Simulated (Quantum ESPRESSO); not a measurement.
# Infrared lines of GaP

GaP (space group P6₃mc, No. 186); a = 3.835 Å and c = 6.316 Å. The modes were computed with PBEsol in Quantum ESPRESSO (a plane-wave cutoff of 1088 eV and 6 × 6 × 4 k-points), at the computed lattice constants. Each line is drawn with a width of 12 cm⁻¹, chosen for the plot; the lines are those of transverse modes, and the longitudinal ones of polar modes lie higher.

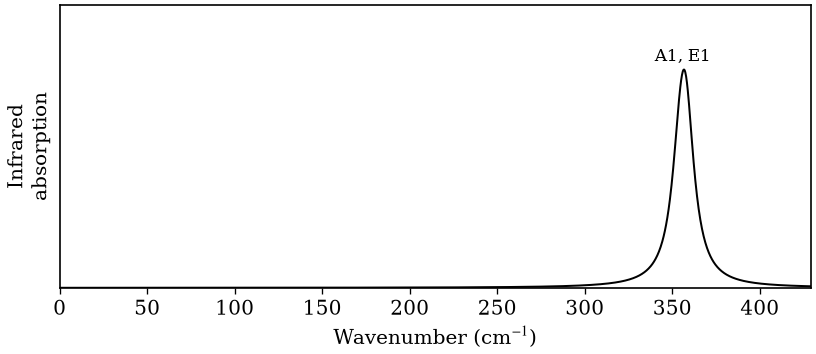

The primitive cell has four atoms, so there are 9 optical modes at the zone centre; they fall on six frequencies. In the infrared spectrum the E1 mode at 357.6 cm⁻¹ is the strongest.

Measured cost of this study's runs, whether or not they are used above (PBEsol, GaP, 4 atoms, k-mesh 6×6×4, cutoff 80 Ry), on shared hosts:

| program | run | hardware | wall time |
| --- | --- | --- | --- |
| Quantum ESPRESSO's pw.x | SCF | 8 MPI ranks of Arm Neoverse V2 | 11 s |
| Quantum ESPRESSO's ph.x | phonons by linear response | 8 MPI ranks of Arm Neoverse V2 | 7.4 min |
| Quantum ESPRESSO's dynmat.x | zone-centre modes, IR and Raman | 1 thread of Arm Neoverse V2 | 0.47 s |

Each time is that of one step. Some steps read the files of earlier runs, which need not all be listed here.

[This study's Quantum ESPRESSO runs used version 7.5.]
